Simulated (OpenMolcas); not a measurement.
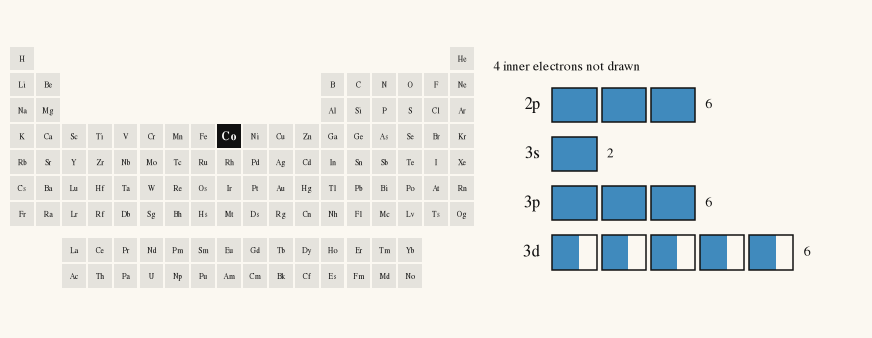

Left, the place of cobalt in the periodic table; right, the outer shells of the leading configuration of the lowest level: a box for each of the 2l + 1 orbitals, shaded by the share of the shell that is filled, with the electron count at the right.

# Multiconfigurational calculation for Co³⁺ (part 1 of 2)

Co³⁺, among 6 point charges of −1.5 e at 1.8 Å, octahedron (Oh), whose field is part of the energies. Computed at this level: state-averaged CASSCF, active space 6 electrons in the shell 3d, basis ANO-RCC-VTZP, DKH2 scalar Hamiltonian, spin-orbit coupling by RASSI with atomic mean-field integrals (OpenMolcas).

**Output (extracts)**
```
--- SEWARD ---
Basis set label: CO.ANO-RCC...6S5P3D2F1G.

      Electronic valence basis set:
      ------------------
      Associated Effective Charge  27.000000 au
      Associated Actual Charge     27.000000 au
      Nuclear Model: Point charge

      Shell  nPrim  nBasis  Cartesian Spherical Contaminant
         s      21       6        X
         p      15       5        X
         d      10       3                 X
         f       6       2                 X
         g       4       1                 X
                  Relativistic Douglas-Kroll-Hess integrals:
                    - DKH order of Hamiltonian: 2
                    - DKH order of Properties : 0
                  Atomic mean-field integrals
--- RASSCF ---
Wave function specifications:
      -----------------------------

      Number of closed shell electrons          18
      Number of electrons in active shells       6
      Max number of holes in RAS1 space          0
      Max nr of electrons in RAS3 space          0
      Number of inactive orbitals                9
      Number of active orbitals                  5
      Number of secondary orbitals              45
      Spin quantum number                      2.0
      State symmetry                             1
Orbital specifications:
      -----------------------

      Symmetry species                           1   2
                                                ag  au
      Frozen orbitals                            0   0
      Inactive orbitals                          3   6
      Active orbitals                            5   0
      RAS1 orbitals                              0   0
      RAS2 orbitals                              5   0
      RAS3 orbitals                              0   0
      Secondary orbitals                        22  23
      Deleted orbitals                           0   0
      Number of basis functions                 30  29
      Number of CSFs                             5
      Number of root(s) required                 5
      Iter CI   SX   CI       RASSCF       Energy    max ROT     max BLB   max BLB  Level Ln srch  Step   QN
          iter iter root      energy       change     param      element    value   shift minimum  type update
 Nr of preliminary CI iterations:   1
      Total energies have been shifted. Add                -1000.00 au
        1   1   10    0  -397.46086347    0.00E+00   1.62E-01*   6  14 1  5.02E-01*  0.19   0.00    SX    NO
        2   1    9    0  -397.74098887   -2.80E-01*  4.28E-02    4  10 2  3.27E-01*  0.64   0.00    SX    NO
        3   1    8    0  -397.78233574   -4.13E-02*  2.23E-02    6  12 2 -8.46E-02*  0.46   0.00    SX    NO
        4   1    8    0  -397.78732116   -4.99E-03* -8.33E-03    4  10 2  4.66E-02*  0.53   0.00    SX    NO
        5   1    8    0  -397.78833696   -1.02E-03*  2.59E-03    5  11 2 -1.81E-02*  0.50   0.70    QN   YES
        6   1    7    0  -397.78856015   -2.23E-04* -1.96E-04    8  16 1  4.75E-04*  0.51   1.01    QN   YES
        7   1    6    0  -397.78856050   -3.48E-07* -7.56E-05    6  14 1  1.22E-04*  0.51   1.39    QN   YES
        8   1    4    0  -397.78856053   -3.25E-08* -2.03E-06    7  15 1 -5.59E-06   0.51   1.01    QN   YES
        9   1    4    0  -397.78856053   -7.59E-11  -9.94E-07    4  12 1 -1.54E-06   0.51   1.31    QN   YES
      Convergence after  9 iterations
       10   1    4    0  -397.78856053   -6.82E-12  -9.94E-07    4  17 1 -5.56E-08   0.51   1.31    QN   YES
      Natural orbitals and occupation numbers for root  1
      sym 1:   1.000000   2.000000   1.000000   1.000000   1.000000
      Natural orbitals and occupation numbers for root  2
      sym 1:   1.000000   1.000000   1.000000   2.000000   1.000000
      Natural orbitals and occupation numbers for root  3
      sym 1:   2.000000   1.000000   1.000000   1.000000   1.000000
::    RASSCF root number  1 Total energy:  -1397.79686936
::    RASSCF root number  2 Total energy:  -1397.79686936
::    RASSCF root number  3 Total energy:  -1397.79686936
::    RASSCF root number  4 Total energy:  -1397.77609729
::    RASSCF root number  5 Total energy:  -1397.77609729
--- RASSCF ---
Wave function specifications:
      -----------------------------

      Number of closed shell electrons          18
      Number of electrons in active shells       6
      Max number of holes in RAS1 space          0
      Max nr of electrons in RAS3 space          0
      Number of inactive orbitals                9
      Number of active orbitals                  5
      Number of secondary orbitals              45
      Spin quantum number                      1.0
      State symmetry                             1
Orbital specifications:
      -----------------------

      Symmetry species                           1   2
                                                ag  au
      Frozen orbitals                            0   0
      Inactive orbitals                          3   6
      Active orbitals                            5   0
      RAS1 orbitals                              0   0
      RAS2 orbitals                              5   0
      RAS3 orbitals                              0   0
      Secondary orbitals                        22  23
      Deleted orbitals                           0   0
      Number of basis functions                 30  29
      Number of CSFs                            45
      Number of root(s) required                45
      Iter CI   SX   CI       RASSCF       Energy    max ROT     max BLB   max BLB  Level Ln srch  Step   QN
          iter iter root      energy       change     param      element    value   shift minimum  type update
 Nr of preliminary CI iterations:   1
      Total energies have been shifted. Add                -1000.00 au
        1   1    7    0  -397.60963785    0.00E+00  -7.76E-03    8  16 1 -2.17E-02*  0.51   0.00    SX    NO
        2   1    8    0  -397.61035965   -7.22E-04* -1.39E-03    4  12 2 -1.70E-02*  0.48   0.00    SX    NO
        3   1    7    0  -397.61044597   -8.63E-05* -1.19E-03    4  12 2  3.44E-03*  0.49   0.00    SX    NO
        4   1    7    0  -397.61046019   -1.42E-05*  3.71E-04    4  12 2 -2.59E-03*  0.49   0.00    SX    NO
        5   1    7    0  -397.61046282   -2.63E-06*  1.48E-04    4  12 2  8.96E-04*  0.49   0.70    QN   YES
        6   1    5    0  -397.61046347   -6.44E-07* -1.16E-05    4  12 2 -3.86E-05   0.49   1.01    QN   YES
        7   1    4    0  -397.61046347   -2.49E-09   4.98E-06    4  12 2 -1.24E-05   0.49   1.36    QN   YES
      Convergence after  7 iterations
        8   1    4    0  -397.61046347   -2.12E-10   4.98E-06    8  16 1  5.14E-07   0.49   1.36    QN   YES
      Natural orbitals and occupation numbers for root  1
      sym 1:   1.814089   1.646201   0.839606   1.283370   0.416733
      Natural orbitals and occupation numbers for root  2
      sym 1:   0.317918   1.726502   1.202288   1.811465   0.941827
      Natural orbitals and occupation numbers for root  3
      sym 1:   1.813352   0.838072   1.286477   1.644268   0.417831
::    RASSCF root number  1 Total energy:  -1397.68846103
::    RASSCF root number  2 Total energy:  -1397.68846103
::    RASSCF root number  3 Total energy:  -1397.68846103
::    RASSCF root number  4 Total energy:  -1397.68113662
::    RASSCF root number  5 Total energy:  -1397.68113662
::    RASSCF root number  6 Total energy:  -1397.68113662
::    RASSCF root number  7 Total energy:  -1397.67415649
::    RASSCF root number  8 Total energy:  -1397.67415649
::    RASSCF root number  9 Total energy:  -1397.67415649
::    RASSCF root number 10 Total energy:  -1397.66746681
::    RASSCF root number 11 Total energy:  -1397.66746681
::    RASSCF root number 12 Total energy:  -1397.66070846
::    RASSCF root number 13 Total energy:  -1397.66070846
::    RASSCF root number 14 Total energy:  -1397.66070846
::    RASSCF root number 15 Total energy:  -1397.65735716
::    RASSCF root number 16 Total energy:  -1397.65735716
::    RASSCF root number 17 Total energy:  -1397.65735716
::    RASSCF root number 18 Total energy:  -1397.64909163
::    RASSCF root number 19 Total energy:  -1397.64861564
::    RASSCF root number 20 Total energy:  -1397.64861564
::    RASSCF root number 21 Total energy:  -1397.64861564
::    RASSCF root number 22 Total energy:  -1397.64672169
::    RASSCF root number 23 Total energy:  -1397.64672169
::    RASSCF root number 24 Total energy:  -1397.64672169
::    RASSCF root number 25 Total energy:  -1397.63948416
::    RASSCF root number 26 Total energy:  -1397.63948416
::    RASSCF root number 27 Total energy:  -1397.63118921
::    RASSCF root number 28 Total energy:  -1397.62812449
::    RASSCF root number 29 Total energy:  -1397.62812449
::    RASSCF root number 30 Total energy:  -1397.62812449
--- RASSCF ---
Wave function specifications:
      -----------------------------

      Number of closed shell electrons          18
      Number of electrons in active shells       6
      Max number of holes in RAS1 space          0
      Max nr of electrons in RAS3 space          0
      Number of inactive orbitals                9
      Number of active orbitals                  5
      Number of secondary orbitals              45
      Spin quantum number                      0.0
      State symmetry                             1
Orbital specifications:
      -----------------------

      Symmetry species                           1   2
                                                ag  au
      Frozen orbitals                            0   0
      Inactive orbitals                          3   6
      Active orbitals                            5   0
      RAS1 orbitals                              0   0
      RAS2 orbitals                              5   0
      RAS3 orbitals                              0   0
      Secondary orbitals                        22  23
      Deleted orbitals                           0   0
      Number of basis functions                 30  29
      Number of CSFs                            50
      Number of root(s) required                50
      Iter CI   SX   CI       RASSCF       Energy    max ROT     max BLB   max BLB  Level Ln srch  Step   QN
          iter iter root      energy       change     param      element    value   shift minimum  type update
 Nr of preliminary CI iterations:   1
      Total energies have been shifted. Add                -1000.00 au
        1   1    7    0  -397.52182636    0.00E+00   3.49E-03    8  16 1 -1.02E-02*  0.49   0.00    SX    NO
        2   1    8    0  -397.52200422   -1.78E-04*  6.63E-04    4  12 2 -8.06E-03*  0.48   0.00    SX    NO
        3   1    7    0  -397.52202628   -2.21E-05* -5.26E-04    4  12 2  1.73E-03*  0.48   0.00    SX    NO
        4   1    7    0  -397.52203007   -3.79E-06*  1.85E-04    4  12 2 -1.27E-03*  0.48   0.00    SX    NO
        5   1    6    0  -397.52203080   -7.33E-07*  6.73E-05    4  12 2  4.59E-04*  0.48   0.69    QN   YES
        6   1    5    0  -397.52203099   -1.87E-07*  5.40E-06    4  12 2 -1.77E-05   0.48   1.01    QN   YES
        7   1    4    0  -397.52203099   -7.34E-10  -3.10E-06    4  12 2 -5.73E-06   0.48   1.42    QN   YES
      Convergence after  7 iterations
        8   1    4    0  -397.52203099   -7.84E-11  -3.10E-06    4  12 2  4.58E-07   0.48   1.42    QN   YES
      Natural orbitals and occupation numbers for root  1
      sym 1:   0.151736   1.898843   1.898843   1.898843   0.151736
      Natural orbitals and occupation numbers for root  2
      sym 1:   0.662523   1.929724   1.569245   1.365660   0.472848
      Natural orbitals and occupation numbers for root  3
      sym 1:   0.395375   0.740004   1.930914   1.651284   1.282423
::    RASSCF root number  1 Total energy:  -1397.64532694
::    RASSCF root number  2 Total energy:  -1397.63395694
::    RASSCF root number  3 Total energy:  -1397.63395694
::    RASSCF root number  4 Total energy:  -1397.63395694
::    RASSCF root number  5 Total energy:  -1397.62290389
::    RASSCF root number  6 Total energy:  -1397.62290389
::    RASSCF root number  7 Total energy:  -1397.62290389
::    RASSCF root number  8 Total energy:  -1397.61405890
::    RASSCF root number  9 Total energy:  -1397.61405890
::    RASSCF root number 10 Total energy:  -1397.61041649
::    RASSCF root number 11 Total energy:  -1397.60815038
::    RASSCF root number 12 Total energy:  -1397.60720760
::    RASSCF root number 13 Total energy:  -1397.60720760
::    RASSCF root number 14 Total energy:  -1397.60720760
::    RASSCF root number 15 Total energy:  -1397.60514622
::    RASSCF root number 16 Total energy:  -1397.60514622
::    RASSCF root number 17 Total energy:  -1397.60514622
::    RASSCF root number 18 Total energy:  -1397.59704312
::    RASSCF root number 19 Total energy:  -1397.59704312
::    RASSCF root number 20 Total energy:  -1397.58980019
::    RASSCF root number 21 Total energy:  -1397.58980019
::    RASSCF root number 22 Total energy:  -1397.58980019
::    RASSCF root number 23 Total energy:  -1397.56872711
::    RASSCF root number 24 Total energy:  -1397.56681943
::    RASSCF root number 25 Total energy:  -1397.56681943
::    RASSCF root number 26 Total energy:  -1397.56681943
::    RASSCF root number 27 Total energy:  -1397.54866478
::    RASSCF root number 28 Total energy:  -1397.54866478
::    RASSCF root number 29 Total energy:  -1397.52655908
::    RASSCF root number 30 Total energy:  -1397.52224870
```

(Continued in part 2.) Outcome of the run: converged.

The OpenMolcas run behind this needed 24 s (wall time) on one thread of Arm Neoverse V1. Command: `OMP_NUM_THREADS=1 MOLCAS_MEM=1689 MOLCAS_PROJECT=a pymolcas a.inp > a.log`. The host was shared, so the time is rough.
